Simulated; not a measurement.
# C₂H₅BClN: single points with varied inputs

How do the results and run time of C₂H₅BClN respond when the settings are drawn wide?

Program: an electronic-structure code, Gaussian basis. Level of theory: the settings change from run to run. These are calculated values, not measurements.

### Step 1. The molecule

An earlier PBE0-D4 in a triple-zeta def2 set relaxation fixed the geometry.

SMILES `B/N=C(/C)Cl`, 10 atoms, charge 0, spin multiplicity 1.

Atoms are counted from 1 here; the program's logs count them from 0.

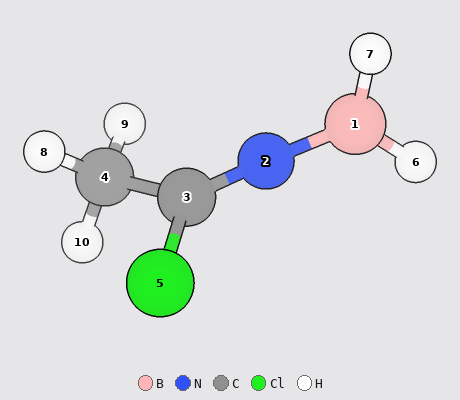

The geometry (boron pink, nitrogen blue, carbon grey, chlorine green, hydrogen white); atoms are numbered from 1 in the order of the file.

Coordinates:

```xyz
10
charge 0, multiplicity 1
B    -1.41399    1.42344   -0.71605
N    -0.47463    0.46953   -0.47059
C     0.37860   -0.40036   -0.31716
C     0.92452   -0.90136    0.97542
Cl    1.09380   -1.20100   -1.72127
H    -2.56378    1.09788   -0.77634
H    -1.06165    2.55969   -0.84425
H     2.00526   -0.74867    1.00605
H     0.45180   -0.37577    1.80339
H     0.74328   -1.97450    1.06379
```

### Step 2. BLYP/aug-cc-pVDZ

This run has multiplicity 3, restricted open-shell orbitals, atoms shaken by 0.08 Å, density fitting with cc-pVTZ-jkfit, a point charge of -1.00 e beside it, D3(BJ) dispersion, the search for lower states set to off.

Input file in.yaml:

```yaml
crystal:
  periodic: [false, false, false]
  atoms:
    - {symbol: B, position_ang: [-1.565939, 1.392227, -0.599705]}
    - {symbol: N, position_ang: [-0.507588, 0.662104, -0.562320]}
    - {symbol: C, position_ang: [0.366872, -0.406393, -0.326914]}
    - {symbol: C, position_ang: [0.914399, -0.830211, 0.900510]}
    - {symbol: Cl, position_ang: [1.266897, -1.165865, -1.814245]}
    - {symbol: H, position_ang: [-2.726301, 1.177066, -0.877560]}
    - {symbol: H, position_ang: [-1.159041, 2.431611, -0.960452]}
    - {symbol: H, position_ang: [2.024040, -0.732193, 0.909359]}
    - {symbol: H, position_ang: [0.540355, -0.285983, 1.833006]}
    - {symbol: H, position_ang: [0.843029, -2.023652, 1.175569]}
basis:
  gaussian: {orbitals: aug-cc-pVDZ, fitting: {mean_field: cc-pVTZ-jkfit}, point_charges: [{charge: -1.00, position_ang: [5.723, 0.737, -0.545]}]}
magnetization: {spin_polarized: false, initial_magnetization: 2}
hamiltonian: {xc: {name: BLYP}, dispersion: d3bj}
scf: {lower_state_search: off}
output: {forces: true}
```

Run with:

```
dft run in.yaml --threads 4 --pin off --events-out ev --progress --plain --max-ram 10444MiB
```

Standard output, cut to the lines that bear on the results:

```text
Functional definition: BLYP
  name "BLYP"
  cite "Becke, Phys. Rev. A 38, 3098 (1988) doi:10.1103/PhysRevA.38.3098"
  cite "Lee, Yang & Parr, Phys. Rev. B 37, 785 (1988) doi:10.1103/PhysRevB.37.785"
[...]
587 factors; integrals over basis functions are off by at most 2.8e-1 eV
[...]
mean field -16838.80511638 eV, -618.8146742747 hartree, gradient 4.4e-6 eV, S^2 2.000000; 0 other end points of the search recorded, 0 dependent functions left out
[...]
reference -16838.80563495 eV, -618.8146933319 hartree; 24, 22 occupied and 140, 142 virtual orbitals, 587 factors
Total energy: -16839.23009785 eV, -618.8302920557 hartree
Atom 0 at    -1.565939     1.392227    -0.599705 Å, force    -1.429705     0.293890    -1.193909 eV/Å
Atom 1 at    -0.507588     0.662104    -0.562320 Å, force     2.048808    -2.052019     0.599382 eV/Å
Atom 2 at     0.366872    -0.406393    -0.326914 Å, force    -0.125434    -0.760860    -2.633311 eV/Å
Atom 3 at     0.914399    -0.830211     0.900510 Å, force     0.992289    -2.183325     3.595863 eV/Å
Atom 4 at     1.266897    -1.165865    -1.814245 Å, force    -0.926157     1.017354     0.972321 eV/Å
Atom 5 at    -2.726301     1.177066    -0.877560 Å, force    -0.393924    -0.163325     0.662750 eV/Å
Atom 6 at    -1.159041     2.431611    -0.960452 Å, force    -0.060635     2.046670    -0.287917 eV/Å
Atom 7 at     2.024040    -0.732193     0.909359 Å, force     0.087660     0.208633    -0.010755 eV/Å
Atom 8 at     0.540355    -0.285983     1.833006 Å, force     0.110755    -0.329993    -1.081151 eV/Å
Atom 9 at     0.843029    -2.023652     1.175569 Å, force    -0.252226     1.942306    -0.669126 eV/Å
Dipole moment:     0.307141     0.022866     0.359367 e Å
Checks for a lower state left out: stability, starts, cluster_reference, orbital_swaps, neighbouring_geometries, increment
```

It took 1.6 s on 4 threads of Arm Neoverse V2, shared host.

Largest force 4.322 eV/Å, dipole 2.27 D.

### Step 3. SPW92/STO-3G

Set apart from the defaults: coordinates scaled by 0.96, finite nuclei, the search for lower states set to off.

Input file in.yaml:

```yaml
crystal:
  periodic: [false, false, false]
  atoms:
    - {symbol: B, position_ang: [-1.357435, 1.366506, -0.687407]}
    - {symbol: N, position_ang: [-0.455644, 0.450753, -0.451770]}
    - {symbol: C, position_ang: [0.363460, -0.384343, -0.304469]}
    - {symbol: C, position_ang: [0.887539, -0.865310, 0.936408]}
    - {symbol: Cl, position_ang: [1.050043, -1.152958, -1.652419]}
    - {symbol: H, position_ang: [-2.461228, 1.053968, -0.745289]}
    - {symbol: H, position_ang: [-1.019183, 2.457305, -0.810483]}
    - {symbol: H, position_ang: [1.925046, -0.718720, 0.965810]}
    - {symbol: H, position_ang: [0.433729, -0.360740, 1.731258]}
    - {symbol: H, position_ang: [0.713545, -1.895517, 1.021241]}
basis:
  gaussian: {orbitals: STO-3G, nuclear_model: gaussian}
hamiltonian: {xc: {name: SPW92}}
scf: {lower_state_search: off}
output: {forces: true}
```

Launched as before.

Standard output, cut to the lines that bear on the results:

```text
Functional definition: SPW92
  name "SPW92"
  cite "Dirac, Proc. Camb. Phil. Soc. 26, 376 (1930) doi:10.1017/S0305004100016108"
  cite "Slater, Phys. Rev. 81, 385 (1951) doi:10.1103/PhysRev.81.385"
  cite "Perdew & Wang, Phys. Rev. B 45, 13244 (1992) doi:10.1103/PhysRevB.45.13244"
[...]
440 factors; integrals over basis functions are off by at most 4.4e-5 eV
[...]
mean field -16571.54955355 eV, -608.9932134931 hartree, gradient 1.7e-6 eV, S^2 0.000000; 0 other end points of the search recorded, 0 dependent functions left out
[...]
reference -16571.54957541 eV, -608.9932142966 hartree; 23, 23 occupied and 11, 11 virtual orbitals, 440 factors
Total energy: -16571.54957541 eV, -608.9932142966 hartree
Atom 0 at    -1.357435     1.366506    -0.687407 Å, force    -1.538576     1.566327    -0.331921 eV/Å
Atom 1 at    -0.455644     0.450753    -0.451770 Å, force    -5.498261     5.617277    -0.740772 eV/Å
Atom 2 at     0.363460    -0.384343    -0.304469 Å, force     4.474681    -4.542257     1.211898 eV/Å
Atom 3 at     0.887539    -0.865310     0.936408 Å, force     0.400843    -0.366549     0.986820 eV/Å
Atom 4 at     1.050043    -1.152958    -1.652419 Å, force     1.861614    -2.075439    -3.473160 eV/Å
Atom 5 at    -2.461228     1.053968    -0.745289 Å, force    -0.934110    -0.170462    -0.066380 eV/Å
Atom 6 at    -1.019183     2.457305    -0.810483 Å, force     0.191522     0.924669    -0.117564 eV/Å
Atom 7 at     1.925046    -0.718720     0.965810 Å, force     2.500354     0.355520     0.185923 eV/Å
Atom 8 at     0.433729    -0.360740     1.731258 Å, force    -1.042269     1.168273     2.025649 eV/Å
Atom 9 at     0.713545    -1.895517     1.021241 Å, force    -0.415797    -2.477359     0.319506 eV/Å
Dipole moment:     0.167502    -0.153665     0.398086 e Å
Checks for a lower state left out: stability, starts, cluster_reference, orbital_swaps, neighbouring_geometries, increment
```

It took 0.25 s on 4 threads of Arm Neoverse V2, shared host.

Largest force 7.895 eV/Å, dipole 2.20 D.

### Step 4. SVWN5/cc-pVDZ

Options: a point charge of -1.00 e beside it.

Input file in.yaml:

```yaml
crystal:
  periodic: [false, false, false]
  atoms:
    - {symbol: B, position_ang: [-1.413995, 1.423444, -0.716049]}
    - {symbol: N, position_ang: [-0.474629, 0.469534, -0.470594]}
    - {symbol: C, position_ang: [0.378604, -0.400357, -0.317155]}
    - {symbol: C, position_ang: [0.924520, -0.901365, 0.975425]}
    - {symbol: Cl, position_ang: [1.093795, -1.200998, -1.721269]}
    - {symbol: H, position_ang: [-2.563780, 1.097884, -0.776342]}
    - {symbol: H, position_ang: [-1.061649, 2.559692, -0.844254]}
    - {symbol: H, position_ang: [2.005257, -0.748667, 1.006052]}
    - {symbol: H, position_ang: [0.451801, -0.375770, 1.803394]}
    - {symbol: H, position_ang: [0.743276, -1.974497, 1.063793]}
basis:
  gaussian: {orbitals: cc-pVDZ, point_charges: [{charge: -1.00, position_ang: [6.298, 0.658, -0.901]}]}
hamiltonian: {xc: {name: SVWN5}}
output: {forces: true}
```

The command is unchanged.

Standard output, cut to the lines that bear on the results:

```text
Functional definition: SVWN5
  name "SVWN5"
  cite "Dirac, Proc. Camb. Phil. Soc. 26, 376 (1930) doi:10.1017/S0305004100016108"
  cite "Slater, Phys. Rev. 81, 385 (1951) doi:10.1103/PhysRev.81.385"
  cite "Vosko, Wilk & Nusair, Can. J. Phys. 58, 1200 (1980) doi:10.1139/p80-159"
[...]
1266 factors; their error is unknown
[...]
mean field -16764.73304254 eV, -616.0925757693 hartree, gradient 2.5e-5 eV, S^2 0.000000; 0 other end points of the search recorded, 0 dependent functions left out
[...]
reference -16764.73307768 eV, -616.0925770603 hartree; 23, 23 occupied and 76, 76 virtual orbitals, 1266 factors
Total energy: -16764.73307768 eV, -616.0925770603 hartree
Atom 0 at    -1.413995     1.423444    -0.716049 Å, force     0.488579    -0.419409     0.132156 eV/Å
Atom 1 at    -0.474629     0.469534    -0.470594 Å, force    -1.081279     1.074487    -0.216383 eV/Å
Atom 2 at     0.378604    -0.400357    -0.317155 Å, force     1.056481    -1.070886     0.299500 eV/Å
Atom 3 at     0.924520    -0.901365     0.975425 Å, force    -0.321622     0.307260    -0.659396 eV/Å
Atom 4 at     1.093795    -1.200998    -1.721269 Å, force    -0.024167    -0.014956     0.008195 eV/Å
Atom 5 at    -2.563780     1.097884    -0.776342 Å, force    -0.559365    -0.170388    -0.028810 eV/Å
Atom 6 at    -1.061649     2.559692    -0.844254 Å, force     0.156785     0.512347    -0.055663 eV/Å
Atom 7 at     2.005257    -0.748667     1.006052 Å, force     0.679592     0.105413    -0.031598 eV/Å
Atom 8 at     0.451801    -0.375770     1.803394 Å, force    -0.282227     0.325890     0.494814 eV/Å
Atom 9 at     0.743276    -1.974497     1.063793 Å, force    -0.084078    -0.632009     0.021064 eV/Å
Dipole moment:     0.402842    -0.250453     0.367244 e Å
```

Run time: 0.55 s. Hardware: 4 threads of Arm Neoverse V2, shared host.

Largest force 1.540 eV/Å, dipole 2.88 D.

### Step 5. RPA/def2-SVP

Options: relativity set to scalar.

Changes to in.yaml since step 4:

```diff
@@ -14,4 +14,4 @@
 basis:
-  gaussian: {orbitals: cc-pVDZ, point_charges: [{charge: -1.00, position_ang: [6.298, 0.658, -0.901]}]}
-hamiltonian: {xc: {name: SVWN5}}
-output: {forces: true}
+  gaussian: {orbitals: def2-SVP}
+hamiltonian: {xc: {name: HSE06}, pseudopotentials: {relativity: scalar}}
+correlation: {method: rpa}
```

The command is unchanged.

Standard output, cut to the lines that bear on the results:

```text
Functional definition: HSE06
  name "HSE06"
  cite "Heyd, Scuseria & Ernzerhof, J. Chem. Phys. 118, 8207 (2003) doi:10.1063/1.1564060"
  cite "Krukau, Vydrov, Izmaylov & Scuseria, J. Chem. Phys. 125, 224106 (2006) doi:10.1063/1.2404663"
  cite "Heyd & Scuseria, J. Chem. Phys. 120, 7274 (2004) doi:10.1063/1.1668634"
  cite "Ernzerhof & Perdew, J. Chem. Phys. 109, 3313 (1998) doi:10.1063/1.476928"
  cite "Perdew, Burke & Ernzerhof, Phys. Rev. Lett. 77, 3865 (1996) doi:10.1103/PhysRevLett.77.3865"
  parent pbe
[...]
  # The whole range is PBE's own exchange, as in plane waves. The composition of these papers is wPBEh.
[...]
991 factors; integrals over basis functions are off by at most 1.5e-3 eV
86 factors; integrals over basis functions are off by at most 5.1e-7 eV
[...]
mean field -16863.41163065 eV, -619.7189469953 hartree, gradient 9.8e-6 eV, S^2 0.000000; 0 other end points of the search recorded, 0 dependent functions left out
9 core orbitals not correlated: weight in the atoms' cores, before any rotation towards them, 1.000 or more for the frozen orbitals, at most 0.000 for the correlated occupied ones
reference -16825.10561708 eV, -618.3112269616 hartree; 14, 14 occupied and 76, 76 virtual orbitals, 991 factors
Total energy: -16851.99568968 eV, -619.2994189028 hartree
Relativity: scalar
```

It took 1.3 s on 4 threads of Arm Neoverse V2, shared host.

### Step 6. wB97X-V/def2-mTZVPP

Changes to in.yaml since step 5:

```diff
@@ -14,4 +14,3 @@
 basis:
-  gaussian: {orbitals: def2-SVP}
-hamiltonian: {xc: {name: HSE06}, pseudopotentials: {relativity: scalar}}
-correlation: {method: rpa}
+  gaussian: {orbitals: def2-mTZVPP}
+hamiltonian: {xc: {name: wB97X-V}}
```

Same command.

Standard output, cut to the lines that bear on the results:

```text
Functional definition: wB97X-V
  name "wB97X-V"
  cite "Mardirossian & Head-Gordon, Phys. Chem. Chem. Phys. 16, 9904 (2014) doi:10.1039/C3CP54374A"
  cite "Becke, J. Chem. Phys. 107, 8554 (1997) doi:10.1063/1.475007"
  cite "Vydrov & Van Voorhis, J. Chem. Phys. 133, 244103 (2010) doi:10.1063/1.3521275"
[...]
      + integral(e_c_pw_opposite_spin*poly(b97_u_opposite, cos0, cos1)) + vv10(b, c)
1248 factors; their error is unknown
285 factors; integrals over basis functions are off by at most 1.0e-5 eV
[...]
mean field -16843.21341176 eV, -618.9766761422 hartree, gradient 3.4e-5 eV, S^2 0.000000; 0 other end points of the search recorded, 0 dependent functions left out
reference -16843.21340959 eV, -618.9766760623 hartree; 23, 23 occupied and 110, 110 virtual orbitals, 1248 factors
Total energy: -16843.21340959 eV, -618.9766760623 hartree
```

Run time: 3.1 s. Hardware: 4 threads of Arm Neoverse V2, shared host.

[end of part 1 of 2]
